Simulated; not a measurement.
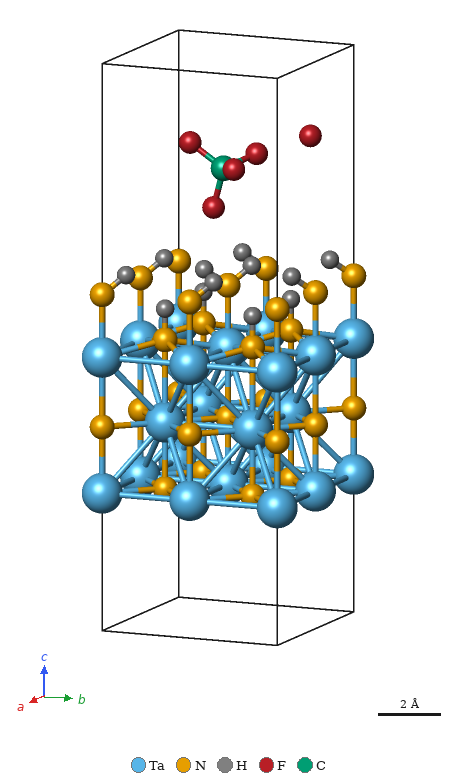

**Figure 1.** The structure as given in the input (ball-and-stick view of the cell of the calculation, with the vacuum cut short, seen slightly off an axis; bonded neighbours outside the cell are drawn too). An atom can appear more than once, as a periodic image.

# Geometry relaxation, with input and output: Ta₁₂H₁₂CN₁₆F₄ (part 1 of 4)

System: Ta₁₂H₁₂CN₁₆F₄ (slab, 45 atoms in the cell).
Method: DFT PBE+D3(BJ), scalar-relativistic, plane waves, PAW, no spin polarisation.

The structure derives from an entry of the Crystallography Open Database. The input holds or restrains some coordinates. Forces given for the steps count only the free coordinates. It belongs to a series of runs on one base structure; here: 1 CF4 a cell, flat, over a top H site.

### Output
```
Engine: dft, aarch64-unknown-linux-gnu
Pseudopotentials: kind: paw
Pseudopotential: Ta, paw, valence charge 13, recommended cutoff 420 eV (normal), Ta.paw
Pseudopotential: N, paw, valence charge 5, recommended cutoff 420 eV (normal), N.paw
Pseudopotential: H, paw, valence charge 1, recommended cutoff 420 eV (normal), H.paw
Pseudopotential: F, paw, valence charge 7, recommended cutoff 420 eV (normal), F.paw
Pseudopotential: C, paw, valence charge 4, recommended cutoff 420 eV (normal), C.paw
Functional definition: PBE
  parameter kappa = 0.804
  parameter beta = 0.06672455060314922
  exchange = pbe_x(kappa = kappa, mu = beta*pi^2/3)
  correlation = pbe_c(beta = beta)
Crystal: 45 atoms, lattice volume = 1054.775 Å³
Basis set: ecut = 420 eV, 20679 PW (Γ), exchange–correlation on 90×90×384 points (8 copies of the dense FFT grid, shifted against one another)
Bands: 185, of which v1, the nominal top of the filled ones, is band 140 counted from 1 (139 counted from 0)
Symmetry: 1 space group operations
Space group: P1 (ITA 1), of the structure as read, at distance tolerance 1.0e-4 Å
k-points: 5 of 9 (time reversal used)
Non-local potential: Ta, projectors of the file, l = 0: 3, l = 1: 2, l = 2: 2, l = 3: 1
Non-local potential: N, projectors of the file, l = 0: 2, l = 1: 2, l = 2: 1
Non-local potential: H, projectors of the file, l = 0: 2, l = 1: 1
Non-local potential: F, projectors of the file, l = 0: 2, l = 1: 2, l = 2: 1
Non-local potential: C, projectors of the file, l = 0: 2, l = 1: 2, l = 2: 1
PAW form: soft (Blöchl's): semilocal exchange-correlation on the pseudo side does not see the compensation charge
PAW one-centre angular grid: Ta, 590 points (default); XC on 64 Gauss nodes
PAW one-centre angular grid: N, 110 points (default); XC on 64 Gauss nodes
PAW one-centre angular grid: H, 110 points (default); XC on 64 Gauss nodes
PAW one-centre angular grid: F, 110 points (default); XC on 64 Gauss nodes
PAW one-centre angular grid: C, 110 points (default); XC on 64 Gauss nodes
Initial density: superposition of atomic densities (neutral atoms: chi_scale 0, normalization atom), corrected by the library's trained network
Initial wavefunctions: pseudopotential atomic-orbital guess
Functional: x = pbe(κ = 0.804, μ = 0.2195149727645171), c = pbe(β = 0.06672455060314922)
SCF iter   1: F=—  HF=-129030.607656 eV  |F-HF|=—  |Δ(HF+E_count)|=         —  Δρ=8.45e-3  dr2=7.31e0  ethr=1.77e-3  p=0.120 e·Å  D=2.07e-2 V/Å  ΔV_dip=-0.57 eV  dr2_dipole=1.69e0  V_vac-E_F(+/−)=2.89/3.46 eV  ⟨swp⟩=7.6  Hψ=4371  notcnv=0  defer=20
efield: sawtooth ramp at fractional position 0.9860 (placed from the atoms, in the widest stretch of the axis that holds none; the zero of the levels goes with the place), width 0.0400; the density the first Hamiltonian is built on has a dipole p = 0.120 e·Å; the dipole correction subtracts the counter field D = 2.07e-2 V/Å, which shifts the + side's vacuum level by -0.57 eV against the − side's; the planar-averaged density in the ramp window peaks in size at 1.8e-5 e/Å³
preconditioner: auto → LDOS  [metal: Δε(μ)=0.100 eV  Ē_g=10.497 eV  σ=0.100 eV  W_gap=0.48  n_scr=174 (ndim 8)  ℏωp=15.2 eV  f_vac=0.577  D(μ)=10.99/eV (n_scr^D=46)  β→1.0]
SCF iter   2: F=—  HF=-129030.866583 eV  |F-HF|=—  |Δ(HF+E_count)|=   2.59e-1  Δρ=1.43e-2  dr2=1.66e1  ethr=1.77e-3  p=-0.049 e·Å  D=-8.49e-3 V/Å  ΔV_dip=0.23 eV  dr2_dipole=5.85e0  V_vac-E_F(+/−)=3.88/3.64 eV  ⟨swp⟩=3.0  Hψ=1474  notcnv=0  defer=177  recentre
SCF iter   3: F=—  HF=-129030.182437 eV  |F-HF|=—  |Δ(HF+E_count)|=   6.84e-1  Δρ=3.72e-3  dr2=1.00e0  ethr=1.77e-3  p=0.164 e·Å  D=2.81e-2 V/Å  ΔV_dip=-0.77 eV  dr2_dipole=1.83e-1  V_vac-E_F(+/−)=2.85/3.62 eV  ⟨swp⟩=2.0  Hψ=1380  notcnv=0  defer=61
SCF iter   4: F=—  HF=-129030.092597 eV  |F-HF|=—  |Δ(HF+E_count)|=   8.98e-2  Δρ=8.09e-4  dr2=2.60e-2  ethr=3.57e-4  p=0.184 e·Å  D=3.15e-2 V/Å  ΔV_dip=-0.86 eV  dr2_dipole=1.54e-3  V_vac-E_F(+/−)=2.87/3.73 eV  ⟨swp⟩=2.0  Hψ=1262  notcnv=0  defer=143
SCF iter   5: F=—  HF=-129030.094165 eV  |F-HF|=—  |Δ(HF+E_count)|=   1.57e-3  Δρ=9.55e-4  dr2=2.90e-2  ethr=9.30e-6  p=0.185 e·Å  D=3.18e-2 V/Å  ΔV_dip=-0.87 eV  dr2_dipole=1.01e-2  V_vac-E_F(+/−)=2.93/3.80 eV  ⟨swp⟩=2.6  Hψ=1426  notcnv=0  defer=167
SCF iter   6: F=—  HF=-129030.091873 eV  |F-HF|=—  |Δ(HF+E_count)|=   2.29e-3  Δρ=5.71e-4  dr2=8.43e-3  ethr=9.30e-6  p=0.193 e·Å  D=3.31e-2 V/Å  ΔV_dip=-0.91 eV  dr2_dipole=3.36e-3  V_vac-E_F(+/−)=2.92/3.82 eV  ⟨swp⟩=3.0  Hψ=1284  notcnv=0  defer=167
SCF iter   7: F=—  HF=-129030.091041 eV  |F-HF|=—  |Δ(HF+E_count)|=   8.32e-4  Δρ=1.93e-4  dr2=1.23e-3  ethr=3.01e-6  p=0.203 e·Å  D=3.49e-2 V/Å  ΔV_dip=-0.96 eV  dr2_dipole=3.82e-4  V_vac-E_F(+/−)=2.88/3.84 eV  ⟨swp⟩=2.0  Hψ=1240  notcnv=0  defer=170
SCF iter   8: F=—  HF=-129030.090913 eV  |F-HF|=—  |Δ(HF+E_count)|=   1.28e-4  Δρ=6.47e-5  dr2=6.87e-5  ethr=4.39e-7  p=0.206 e·Å  D=3.53e-2 V/Å  ΔV_dip=-0.97 eV  dr2_dipole=1.18e-6  V_vac-E_F(+/−)=2.88/3.85 eV  ⟨swp⟩=2.2  Hψ=1142  notcnv=0  defer=170
SCF iter   9: F=—  HF=-129030.090921 eV  |F-HF|=—  |Δ(HF+E_count)|=   8.28e-6  Δρ=4.07e-5  dr2=1.35e-4  ethr=1.43e-8  p=0.210 e·Å  D=3.60e-2 V/Å  ΔV_dip=-0.99 eV  dr2_dipole=4.36e-5  V_vac-E_F(+/−)=2.87/3.86 eV  ⟨swp⟩=20.0  Hψ=5490  notcnv=0
SCF iter  10: F=-129030.090910 eV  HF=-129030.090914 eV  |F-HF|=4.03e-6  |Δ(HF+E_count)|=   7.60e-6  Δρ=1.15e-5  dr2=5.67e-6  ethr=1.43e-8  p=0.209 e·Å  D=3.58e-2 V/Å  ΔV_dip=-0.98 eV  dr2_dipole=6.17e-7  V_vac-E_F(+/−)=2.87/3.86 eV  ⟨swp⟩=9.4  Hψ=3857  notcnv=0
SCF 1 converged in 10 iterations: F = -129030.090910 eV  dr2 = 5.67e-6
  greatest PAW one-centre occupation: 0.999 electrons in one spin orbital (limit 2), on the Ta atom at site 17 (counted from 0), in its partial waves of l = 0
relax step   1: F+E_penalty+E_count = -129030.09090986 eV  Δ(F+E_penalty+E_count) = +0.000e0 eV  max|allowed force component| = 1.965e0 eV/Å  Δτ_max = 0.0000 Å  (10 SCF iters, dr2 threshold 4.00e-5 eV, accepted)
Initial density: handed on by an earlier stage of this run
Initial wavefunctions: those handed on with the density
iter 1 solved again at ethr=2.02e-5 eV; its pass at ethr=3.10e-3 eV (dr2=5.66e-2 eV) is discarded
SCF iter   1: F=—  HF=-129030.257362 eV  |F-HF|=—  |Δ(HF+E_count)|=         —  Δρ=4.96e-3  dr2=5.40e-2  ethr=2.02e-5  p=0.209 e·Å  D=3.58e-2 V/Å  ΔV_dip=-0.98 eV  dr2_dipole=6.12e-6  V_vac-E_F(+/−)=2.87/3.86 eV  ⟨swp⟩=2.0  Hψ=2679  notcnv=0  defer=91
efield: sawtooth ramp at fractional position 0.9860 (handed on by an earlier solve), width 0.0400; the density the first Hamiltonian is built on has a dipole p = 0.209 e·Å; the dipole correction subtracts the counter field D = 3.58e-2 V/Å, which shifts the + side's vacuum level by -0.98 eV against the − side's; the planar-averaged density in the ramp window peaks in size at 4.8e-6 e/Å³
preconditioner: auto → LDOS  [metal: Δε(μ)=0.067 eV  Ē_g=10.425 eV  σ=0.100 eV  W_gap=0.36  n_scr=174 (ndim 8)  ℏωp=15.2 eV  f_vac=0.576  D(μ)=12.95/eV (n_scr^D=60)  β→1.0]
SCF iter   2: F=—  HF=-129030.265457 eV  |F-HF|=—  |Δ(HF+E_count)|=   8.10e-3  Δρ=2.39e-3  dr2=3.99e-2  ethr=1.93e-5  p=0.212 e·Å  D=3.63e-2 V/Å  ΔV_dip=-1.00 eV  dr2_dipole=1.56e-5  V_vac-E_F(+/−)=2.86/3.86 eV  ⟨swp⟩=3.0  Hψ=1190  notcnv=0  defer=91
SCF iter   3: F=—  HF=-129030.250258 eV  |F-HF|=—  |Δ(HF+E_count)|=   1.52e-2  Δρ=6.88e-4  dr2=2.61e-3  ethr=1.43e-5  p=0.206 e·Å  D=3.54e-2 V/Å  ΔV_dip=-0.97 eV  dr2_dipole=7.52e-6  V_vac-E_F(+/−)=2.89/3.86 eV  ⟨swp⟩=3.0  Hψ=1376  notcnv=0  defer=86
SCF iter   4: F=—  HF=-129030.249716 eV  |F-HF|=—  |Δ(HF+E_count)|=   5.42e-4  Δρ=3.06e-4  dr2=5.77e-4  ethr=9.33e-7  p=0.212 e·Å  D=3.63e-2 V/Å  ΔV_dip=-1.00 eV  dr2_dipole=2.37e-6  V_vac-E_F(+/−)=2.86/3.86 eV  ⟨swp⟩=3.0  Hψ=1120  notcnv=0  defer=86
SCF iter   5: F=—  HF=-129030.249566 eV  |F-HF|=—  |Δ(HF+E_count)|=   1.51e-4  Δρ=6.25e-5  dr2=1.97e-5  ethr=2.06e-7  p=0.211 e·Å  D=3.61e-2 V/Å  ΔV_dip=-0.99 eV  dr2_dipole=1.23e-7  V_vac-E_F(+/−)=2.87/3.86 eV  ⟨swp⟩=3.0  Hψ=1134  notcnv=0  defer=86
SCF iter   6: F=-129030.249564 eV  HF=-129030.249564 eV  |F-HF|=5.30e-7  |Δ(HF+E_count)|=   1.48e-6  Δρ=1.29e-5  dr2=1.01e-6  ethr=7.05e-9  p=0.210 e·Å  D=3.61e-2 V/Å  ΔV_dip=-0.99 eV  dr2_dipole=3.78e-8  V_vac-E_F(+/−)=2.87/3.86 eV  ⟨swp⟩=20.0  Hψ=4271  notcnv=0
SCF 2 converged in 6 iterations: F = -129030.249564 eV  dr2 = 1.01e-6
[... from here on the iterations of each SCF are left out, up to the last one ...]
relax step   2: F+E_penalty+E_count = -129030.24956354 eV  Δ(F+E_penalty+E_count) = -1.587e-1 eV  max|allowed force component| = 8.615e-1 eV/Å  Δτ_max = 0.0512 Å  (6 SCF iters, dr2 threshold 1.00e-4 eV, accepted)
[... from here on the SCF iterations and repeated set-up lines of each step are left out, up to the last step ...]
SCF 3 converged in 6 iterations: F = -129030.282098 eV  dr2 = 7.42e-7
relax step   3: F+E_penalty+E_count = -129030.28209775 eV  Δ(F+E_penalty+E_count) = -3.253e-2 eV  max|allowed force component| = 1.154e-1 eV/Å  Δτ_max = 0.0479 Å  (6 SCF iters, dr2 threshold 4.64e-5 eV, accepted)
SCF 4 converged in 8 iterations: F = -129030.318333 eV  dr2 = 9.40e-8
relax step   4: F+E_penalty+E_count = -129030.31833318 eV  Δ(F+E_penalty+E_count) = -3.624e-2 eV  max|allowed force component| = 5.838e-1 eV/Å  Δτ_max = 0.2000 Å  (8 SCF iters, accepted)
SCF 5 converged in 6 iterations: F = -129030.460305 eV  dr2 = 3.97e-6
relax step   5: F+E_penalty+E_count = -129030.46030463 eV  Δ(F+E_penalty+E_count) = -1.420e-1 eV  max|allowed force component| = 9.310e-1 eV/Å  Δτ_max = 0.2000 Å  (6 SCF iters, dr2 threshold 2.13e-5 eV, accepted)
SCF 6 converged in 6 iterations: F = -129030.545268 eV  dr2 = 4.68e-6
relax step   6: F+E_penalty+E_count = -129030.54526830 eV  Δ(F+E_penalty+E_count) = -8.496e-2 eV  max|allowed force component| = 3.984e-1 eV/Å  Δτ_max = 0.0970 Å  (6 SCF iters, dr2 threshold 1.00e-4 eV, accepted)
SCF 7 converged in 6 iterations: F = -129030.599848 eV  dr2 = 1.40e-5
relax step   7: F+E_penalty+E_count = -129030.59984762 eV  Δ(F+E_penalty+E_count) = -5.458e-2 eV  max|allowed force component| = 2.520e-1 eV/Å  Δτ_max = 0.2000 Å  (6 SCF iters, dr2 threshold 2.91e-5 eV, accepted)
SCF 8 converged in 6 iterations: F = -129030.657355 eV  dr2 = 7.65e-6
relax step   8: F+E_penalty+E_count = -129030.65735495 eV  Δ(F+E_penalty+E_count) = -5.751e-2 eV  max|allowed force component| = 2.060e-1 eV/Å  Δτ_max = 0.2000 Å  (6 SCF iters, dr2 threshold 1.16e-5 eV, accepted)
SCF 9 converged in 8 iterations: F = -129030.729528 eV  dr2 = 5.37e-6
relax step   9: F+E_penalty+E_count = -129030.72952757 eV  Δ(F+E_penalty+E_count) = -7.217e-2 eV  max|allowed force component| = 3.318e-1 eV/Å  Δτ_max = 0.2000 Å  (8 SCF iters, dr2 threshold 1.70e-5 eV, accepted)
SCF 10 converged in 8 iterations: F = -129030.710404 eV  dr2 = 1.15e-5
relax step  10: F+E_penalty+E_count = -129030.71040358 eV  Δ(F+E_penalty+E_count) = +1.912e-2 eV  max|allowed force component| = 1.258e0 eV/Å  Δτ_max = 0.1998 Å  (8 SCF iters, dr2 threshold 7.36e-5 eV, rejected (line search))
SCF 11 converged in 10 iterations: F = -129030.793311 eV  dr2 = 2.42e-8
relax step  11: F+E_penalty+E_count = -129030.79331082 eV  Δ(F+E_penalty+E_count) = -6.378e-2 eV  max|allowed force component| = 2.974e-1 eV/Å  Δτ_max = 0.0973 Å  (10 SCF iters, accepted)
SCF 12 converged in 7 iterations: F = -129030.873541 eV  dr2 = 4.33e-5
relax step  12: F+E_penalty+E_count = -129030.87354136 eV  Δ(F+E_penalty+E_count) = -8.023e-2 eV  max|allowed force component| = 4.034e-1 eV/Å  Δτ_max = 0.0992 Å  (7 SCF iters, dr2 threshold 7.11e-5 eV, accepted)
SCF 13 converged in 7 iterations: F = -129030.984638 eV  dr2 = 2.07e-5
relax step  13: F+E_penalty+E_count = -129030.98463788 eV  Δ(F+E_penalty+E_count) = -1.111e-1 eV  max|allowed force component| = 4.434e-1 eV/Å  Δτ_max = 0.1463 Å  (7 SCF iters, dr2 threshold 1.00e-4 eV, accepted)
SCF 14 converged in 7 iterations: F = -129031.046651 eV  dr2 = 1.71e-5
relax step  14: F+E_penalty+E_count = -129031.04665072 eV  Δ(F+E_penalty+E_count) = -6.201e-2 eV  max|allowed force component| = 7.646e-1 eV/Å  Δτ_max = 0.1949 Å  (7 SCF iters, dr2 threshold 1.00e-4 eV, accepted)
SCF 15 converged in 6 iterations: F = -129031.107559 eV  dr2 = 2.12e-5
relax step  15: F+E_penalty+E_count = -129031.10755866 eV  Δ(F+E_penalty+E_count) = -6.091e-2 eV  max|allowed force component| = 3.110e-1 eV/Å  Δτ_max = 0.2000 Å  (6 SCF iters, dr2 threshold 1.00e-4 eV, accepted)
SCF 16 converged in 7 iterations: F = -129031.122284 eV  dr2 = 7.70e-6
relax step  16: F+E_penalty+E_count = -129031.12228416 eV  Δ(F+E_penalty+E_count) = -1.473e-2 eV  max|allowed force component| = 3.211e-1 eV/Å  Δτ_max = 0.2000 Å  (7 SCF iters, dr2 threshold 1.60e-5 eV, accepted)
SCF 17 converged in 6 iterations: F = -129031.148187 eV  dr2 = 1.25e-5
relax step  17: F+E_penalty+E_count = -129031.14818720 eV  Δ(F+E_penalty+E_count) = -2.590e-2 eV  max|allowed force component| = 1.699e-1 eV/Å  Δτ_max = 0.0709 Å  (6 SCF iters, dr2 threshold 1.71e-5 eV, accepted)
SCF 18 converged in 7 iterations: F = -129031.155383 eV  dr2 = 1.30e-6
relax step  18: F+E_penalty+E_count = -129031.15538325 eV  Δ(F+E_penalty+E_count) = -7.196e-3 eV  max|allowed force component| = 1.120e-1 eV/Å  Δτ_max = 0.0534 Å  (7 SCF iters, dr2 threshold 8.07e-6 eV, accepted)
SCF 19 converged in 6 iterations: F = -129031.159778 eV  dr2 = 2.98e-6
relax step  19: F+E_penalty+E_count = -129031.15977781 eV  Δ(F+E_penalty+E_count) = -4.395e-3 eV  max|allowed force component| = 8.389e-2 eV/Å  Δτ_max = 0.0645 Å  (6 SCF iters, dr2 threshold 3.51e-6 eV, accepted)
SCF 20 converged in 7 iterations: F = -129031.162454 eV  dr2 = 3.90e-7
relax step  20: F+E_penalty+E_count = -129031.16245427 eV  Δ(F+E_penalty+E_count) = -2.676e-3 eV  max|allowed force component| = 7.918e-2 eV/Å  Δτ_max = 0.1108 Å  (7 SCF iters, dr2 threshold 3.06e-6 eV, accepted)
SCF 21 converged in 6 iterations: F = -129031.163738 eV  dr2 = 1.66e-6
relax step  21: F+E_penalty+E_count = -129031.16373837 eV  Δ(F+E_penalty+E_count) = -1.284e-3 eV  max|allowed force component| = 5.138e-2 eV/Å  Δτ_max = 0.0553 Å  (6 SCF iters, dr2 threshold 3.52e-6 eV, accepted)
SCF 22 converged in 8 iterations: F = -129031.164929 eV  dr2 = 4.11e-8
relax step  22: F+E_penalty+E_count = -129031.16492926 eV  Δ(F+E_penalty+E_count) = -1.191e-3 eV  max|allowed force component| = 2.714e-2 eV/Å  Δτ_max = 0.0413 Å  (8 SCF iters, accepted)
SCF 23 converged in 9 iterations: F = -129031.167349 eV  dr2 = 3.97e-8
relax step  23: F+E_penalty+E_count = -129031.16734851 eV  Δ(F+E_penalty+E_count) = -2.419e-3 eV  max|allowed force component| = 5.932e-2 eV/Å  Δτ_max = 0.1265 Å  (9 SCF iters, accepted)
SCF 24 converged in 9 iterations: F = -129031.169110 eV  dr2 = 1.77e-8
relax step  24: F+E_penalty+E_count = -129031.16910970 eV  Δ(F+E_penalty+E_count) = -1.761e-3 eV  max|allowed force component| = 2.402e-1 eV/Å  Δτ_max = 0.1958 Å  (9 SCF iters, accepted)
SCF 25 converged in 5 iterations: F = -129031.171236 eV  dr2 = 3.58e-6
relax step  25: F+E_penalty+E_count = -129031.17123563 eV  Δ(F+E_penalty+E_count) = -2.126e-3 eV  max|allowed force component| = 1.849e-1 eV/Å  Δτ_max = 0.0199 Å  (5 SCF iters, dr2 threshold 5.77e-5 eV, accepted)
SCF 26 converged in 6 iterations: F = -129031.175850 eV  dr2 = 4.34e-6
relax step  26: F+E_penalty+E_count = -129031.17584989 eV  Δ(F+E_penalty+E_count) = -4.614e-3 eV  max|allowed force component| = 5.097e-2 eV/Å  Δτ_max = 0.1365 Å  (6 SCF iters, dr2 threshold 2.03e-5 eV, accepted)
SCF 27 converged in 8 iterations: F = -129031.179693 eV  dr2 = 4.88e-8
relax step  27: F+E_penalty+E_count = -129031.17969291 eV  Δ(F+E_penalty+E_count) = -3.843e-3 eV  max|allowed force component| = 1.166e-1 eV/Å  Δτ_max = 0.2000 Å  (8 SCF iters, accepted)
SCF 28 converged in 8 iterations: F = -129031.179741 eV  dr2 = 1.89e-8
relax step  28: F+E_penalty+E_count = -129031.17974143 eV  Δ(F+E_penalty+E_count) = -4.852e-5 eV  max|allowed force component| = 2.576e-1 eV/Å  Δτ_max = 0.0899 Å  (8 SCF iters, accepted)
SCF 29 converged in 4 iterations: F = -129031.182357 eV  dr2 = 1.67e-5
relax step  29: F+E_penalty+E_count = -129031.18235686 eV  Δ(F+E_penalty+E_count) = -2.615e-3 eV  max|allowed force component| = 1.141e-1 eV/Å  Δτ_max = 0.0166 Å  (4 SCF iters, dr2 threshold 6.64e-5 eV, accepted)
SCF 30 converged in 7 iterations: F = -129031.183550 eV  dr2 = 3.89e-7
relax step  30: F+E_penalty+E_count = -129031.18354975 eV  Δ(F+E_penalty+E_count) = -1.193e-3 eV  max|allowed force component| = 9.230e-2 eV/Å  Δτ_max = 0.1886 Å  (7 SCF iters, dr2 threshold 2.56e-6 eV, accepted)
SCF 31 converged in 7 iterations: F = -129031.184623 eV  dr2 = 1.51e-7
relax step  31: F+E_penalty+E_count = -129031.18462325 eV  Δ(F+E_penalty+E_count) = -1.074e-3 eV  max|allowed force component| = 5.914e-2 eV/Å  Δτ_max = 0.0721 Å  (7 SCF iters, dr2 threshold 1.67e-6 eV, accepted)
SCF 32 converged in 7 iterations: F = -129031.185578 eV  dr2 = 7.74e-8
relax step  32: F+E_penalty+E_count = -129031.18557830 eV  Δ(F+E_penalty+E_count) = -9.550e-4 eV  max|allowed force component| = 4.510e-2 eV/Å  Δτ_max = 0.0433 Å  (7 SCF iters, accepted)
SCF 33 converged in 8 iterations: F = -129031.187225 eV  dr2 = 3.26e-8
relax step  33: F+E_penalty+E_count = -129031.18722544 eV  Δ(F+E_penalty+E_count) = -1.647e-3 eV  max|allowed force component| = 5.171e-2 eV/Å  Δτ_max = 0.1146 Å  (8 SCF iters, accepted)
SCF 34 converged in 8 iterations: F = -129031.182549 eV  dr2 = 5.22e-8
relax step  34: F+E_penalty+E_count = -129031.18254864 eV  Δ(F+E_penalty+E_count) = +4.677e-3 eV  max|allowed force component| = 3.907e-1 eV/Å  Δτ_max = 0.1961 Å  (8 SCF iters, rejected (line search))
SCF 35 converged in 8 iterations: F = -129031.186970 eV  dr2 = 3.10e-8
relax step  35: F+E_penalty+E_count = -129031.18697036 eV  Δ(F+E_penalty+E_count) = +2.551e-4 eV  max|allowed force component| = 6.478e-2 eV/Å  Δτ_max = 0.0056 Å  (8 SCF iters, rejected (line search))
SCF 36 converged in 6 iterations: F = -129031.187313 eV  dr2 = 4.29e-8
relax step  36: F+E_penalty+E_count = -129031.18731261 eV  Δ(F+E_penalty+E_count) = -8.716e-5 eV  max|allowed force component| = 3.540e-2 eV/Å  Δτ_max = 0.0027 Å  (6 SCF iters, accepted)
SCF 37 converged in 8 iterations: F = -129031.188314 eV  dr2 = 3.82e-8
relax step  37: F+E_penalty+E_count = -129031.18831368 eV  Δ(F+E_penalty+E_count) = -1.001e-3 eV  max|allowed force component| = 7.384e-2 eV/Å  Δτ_max = 0.0973 Å  (8 SCF iters, accepted)
SCF 38 converged in 6 iterations: F = -129031.188657 eV  dr2 = 1.19e-6
relax step  38: F+E_penalty+E_count = -129031.18865652 eV  Δ(F+E_penalty+E_count) = -3.428e-4 eV  max|allowed force component| = 1.515e-1 eV/Å  Δτ_max = 0.0835 Å  (6 SCF iters, dr2 threshold 2.56e-6 eV, accepted)
SCF 39 converged in 5 iterations: F = -129031.189473 eV  dr2 = 1.03e-5
relax step  39: F+E_penalty+E_count = -129031.18947273 eV  Δ(F+E_penalty+E_count) = -8.162e-4 eV  max|allowed force component| = 1.110e-1 eV/Å  Δτ_max = 0.0409 Å  (5 SCF iters, dr2 threshold 2.30e-5 eV, accepted)
SCF 40 converged in 6 iterations: F = -129031.191489 eV  dr2 = 2.48e-6
```

Run time: the PBE+D3(BJ) relaxation behind this (45 atoms in its input) took 19 min (wall time) on 8 threads of Arm Neoverse V1, with a peak memory of 4.2 GiB. Launch command: `dft run input.yaml --threads 8 --pin off --max-ram 20480MiB --backend cpu --events-out ev --progress --plain --runs-dir out`. The host was shared with other jobs. The program was a development build.
